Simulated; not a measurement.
# C4H4F2: single points with varied inputs, part 2 of 2

Gaussian basis; the settings change from run to run.

### Step 9. BHLYP/def2-mTZVP

Options: D4 dispersion.

File in.yaml:

```yaml
crystal:
  periodic: [false, false, false]
  atoms:
    - {symbol: C, position_ang: [0.239977, -1.812289, 0.472669]}
    - {symbol: C, position_ang: [-0.295397, -0.655185, 0.105138]}
    - {symbol: F, position_ang: [-1.617639, -0.586964, -0.132918]}
    - {symbol: C, position_ang: [0.398944, 0.597194, -0.078877]}
    - {symbol: C, position_ang: [-0.216938, 1.711863, -0.449292]}
    - {symbol: F, position_ang: [0.452961, 2.850683, -0.610086]}
    - {symbol: H, position_ang: [1.301014, -1.876139, 0.666114]}
    - {symbol: H, position_ang: [-0.371230, -2.697077, 0.582425]}
    - {symbol: H, position_ang: [1.467574, 0.606653, 0.097923]}
    - {symbol: H, position_ang: [-1.276166, 1.809960, -0.650396]}
basis:
  gaussian: {orbitals: def2-mTZVP}
hamiltonian: {xc: {name: BHLYP}, dispersion: d4}
output: {forces: true}
```

On the command line:

```
> dft run in.yaml --threads 4 --pin off --events-out ev --progress --plain --max-ram 10444MiB
```

What it wrote:

```text
Functional definition: BHLYP
  name "BHLYP"
  cite "Becke, J. Chem. Phys. 98, 1372 (1993) doi:10.1063/1.464304"
  cite "Becke, Phys. Rev. A 38, 3098 (1988) doi:10.1103/PhysRevA.38.3098"
  cite "Lee, Yang & Parr, Phys. Rev. B 37, 785 (1988) doi:10.1103/PhysRevB.37.785"
  parameter a = 0.5
  exchange = (1 - a)*b88_x + a*exact_x
  correlation = lyp_c
1141 factors; integrals over basis functions are off by at most 1.3e-3 eV
mean field evaluation 1: about -9639.5489 eV, gradient 4.7e1 eV
mean field evaluation 2: about -9641.1451 eV, gradient 3.7e1 eV
mean field evaluation 4: about -9644.1835 eV, gradient 2.3e0 eV
mean field evaluation 8: about -9644.3177 eV, gradient 1.7e-1 eV
mean field evaluation 16: about -9644.3177 eV, gradient 2.1e-4 eV
mean field -9644.31772618 eV, -354.4221392837 hartree, gradient 5.3e-5 eV, S^2 0.000000; 0 other end points of the search recorded, 0 dependent functions left out
the calculation of the forces begins
reference -9644.31789281 eV, -354.4221454075 hartree; 23, 23 occupied and 103, 103 virtual orbitals, 1141 factors
Total energy: -9644.51158822 eV, -354.4292635824 hartree
Atom 0 at     0.239977    -1.812289     0.472669 Å, force    -0.177310     0.361903    -0.116712 eV/Å
Atom 1 at    -0.295397    -0.655185     0.105138 Å, force     0.259049    -0.611339     0.190962 eV/Å
Atom 2 at    -1.617639    -0.586964    -0.132918 Å, force     0.080387     0.013079     0.009841 eV/Å
Atom 3 at     0.398944     0.597194    -0.078877 Å, force    -0.028269     0.581266    -0.143762 eV/Å
Atom 4 at    -0.216938     1.711863    -0.449292 Å, force    -0.052363    -0.505905     0.111827 eV/Å
Atom 5 at     0.452961     2.850683    -0.610086 Å, force    -0.032548    -0.067876     0.010847 eV/Å
Atom 6 at     1.301014    -1.876139     0.666114 Å, force    -0.313900    -0.015232    -0.049421 eV/Å
Atom 7 at    -0.371230    -2.697077     0.582425 Å, force     0.198617     0.255740    -0.027869 eV/Å
Atom 8 at     1.467574     0.606653     0.097923 Å, force    -0.325061     0.004483    -0.055483 eV/Å
Atom 9 at    -1.276166     1.809960    -0.650396 Å, force     0.391396    -0.016118     0.069771 eV/Å
Dipole moment:     0.145900    -0.175925     0.066679 e Å
```

Wall time 1.8 s (4 threads of Arm Neoverse V1, shared host); peak memory 0.25 GiB.

Largest force 0.691 eV/Å, dipole 1.14 D.

### Step 10. RPBE/def2-TZVPP

Set apart from the defaults: a grid of angular degree 23, the search for lower states set to light.

in.yaml: that of step 9 with these lines changed.

```diff
@@ -14,4 +14,5 @@
 basis:
-  gaussian: {orbitals: def2-mTZVP}
-hamiltonian: {xc: {name: BHLYP}, dispersion: d4}
+  gaussian: {orbitals: def2-TZVPP, final_grid: {core_spheres: 8, valence_spheres: 7, degree: 23}}
+hamiltonian: {xc: {name: RPBE}}
+scf: {lower_state_search: light}
 output: {forces: true}
```

The command is unchanged.

What it wrote:

```text
Functional definition: RPBE
  name "RPBE"
  cite "Hammer, Hansen & Nørskov, Phys. Rev. B 59, 7413 (1999) doi:10.1103/PhysRevB.59.7413"
  cite "Perdew, Burke & Ernzerhof, Phys. Rev. Lett. 77, 3865 (1996) doi:10.1103/PhysRevLett.77.3865"
  parameter kappa = 0.804
  parameter beta = 0.06672455060314922
  exchange = rpbe_x(kappa = kappa, mu = beta*pi^2/3)
  correlation = pbe_c(beta = beta)
1268 factors; their error is unknown
mean field evaluation 1: about -9637.7638 eV, gradient 7.0e1 eV
mean field evaluation 2: about -9621.7838 eV, gradient 9.6e1 eV
mean field evaluation 4: about -9649.0980 eV, gradient 8.5e0 eV
mean field evaluation 8: about -9649.2658 eV, gradient 2.2e-1 eV
mean field evaluation 16: about -9649.2440 eV, gradient 5.8e-3 eV
mean field -9649.24401288 eV, -354.6031769807 hartree, gradient 2.7e-5 eV, S^2 0.000000; 0 other end points of the search recorded, 0 dependent functions left out
the calculation of the forces begins
reference -9649.24404437 eV, -354.6031781380 hartree; 23, 23 occupied and 219, 219 virtual orbitals, 1268 factors
Total energy: -9649.24404437 eV, -354.6031781380 hartree
Atom 0 at     0.239977    -1.812289     0.472669 Å, force     0.336508    -0.737223     0.233204 eV/Å
Atom 1 at    -0.295397    -0.655185     0.105138 Å, force     0.359552     0.473867    -0.052794 eV/Å
Atom 2 at    -1.617639    -0.586964    -0.132918 Å, force    -1.071443    -0.001120    -0.179838 eV/Å
Atom 3 at     0.398944     0.597194    -0.078877 Å, force     0.399085    -0.516046     0.190837 eV/Å
Atom 4 at    -0.216938     1.711863    -0.449292 Å, force    -0.630184     0.076706    -0.124536 eV/Å
Atom 5 at     0.452961     2.850683    -0.610086 Å, force     0.484334     0.944302    -0.145217 eV/Å
Atom 6 at     1.301014    -1.876139     0.666114 Å, force     0.247601    -0.054004     0.054189 eV/Å
Atom 7 at    -0.371230    -2.697077     0.582425 Å, force    -0.110887    -0.232492     0.037346 eV/Å
Atom 8 at     1.467574     0.606653     0.097923 Å, force     0.250738    -0.006306     0.043584 eV/Å
Atom 9 at    -1.276166     1.809960    -0.650396 Å, force    -0.265302     0.052317    -0.056775 eV/Å
Dipole moment:     0.114074    -0.093099     0.041477 e Å
```

Wall time 1.6 s (4 threads of Arm Neoverse V1, shared host); peak memory 0.27 GiB.

Largest force 1.086 eV/Å, dipole 0.73 D.

### Step 11. All runs side by side

```tsv
level	charge	multiplicity	geometry	functions	energy (eV)	time
r2SCAN/x2c-TZVPPall	0	1	relaxed	242	-9651.253	4.1 s
wPBEh/x2c-TZVPPall	0	1	relaxed	242	-9646.614	3.6 s
wPBEh/STO-3G	0	1	shaken	34	-9501.331	1.4 s
wB97M-V/cc-pVDZ	0	1	shaken, point charge	104	-9641.502	4 s
SPW92/STO-3G	0	1	scaled	34	-9440.384	0.25 s
B2GP-PLYP/cc-pVTZ	0	1	relaxed	236	-9640.751	15 s
SVWN5/cc-pVTZ	0	1	relaxed	236	-9576.185	15 s
BHLYP/def2-mTZVP	0	1	relaxed	126	-9644.512	1.8 s
RPBE/def2-TZVPP	0	1	relaxed	242	-9649.244	1.6 s
```

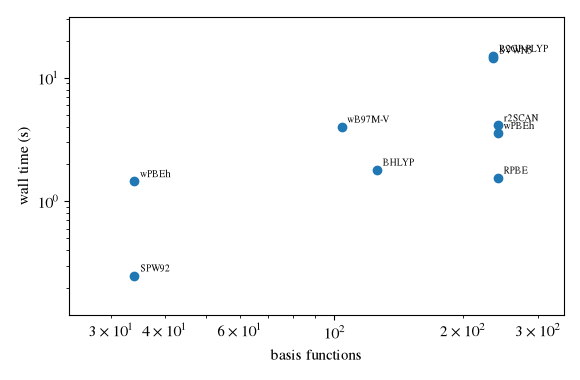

Wall time against the number of basis functions (shared host).

### Step 12. Summary of results

This closing draws on all 2 parts.

| quantity | value |
| --- | --- |
| runs | 9 |
| quickest | SPW92/STO-3G, 0.25 s |
| slowest | B2GP-PLYP/cc-pVTZ, 15 s |
| spread of total energies, same state and geometry | 75.1 eV |
| dipole, same state and geometry | 0.73 to 1.14 D |

Run time spans a factor of 60, from SPW92/STO-3G to B2GP-PLYP/cc-pVTZ. The jobs differ in tasks and options as well as level. Total energies at one charge and spin differ by 75 eV between levels, so only differences within one level mean anything. At the PBE0-D4/def2-TZVP geometry and in the same state, runs without warnings or point charges leave forces up to 1.09 eV/Å (RPBE/def2-TZVPP), against 24.3 eV/Å where the atoms were moved. At that geometry and state the dipole changes by 56 % between the lowest and highest value.
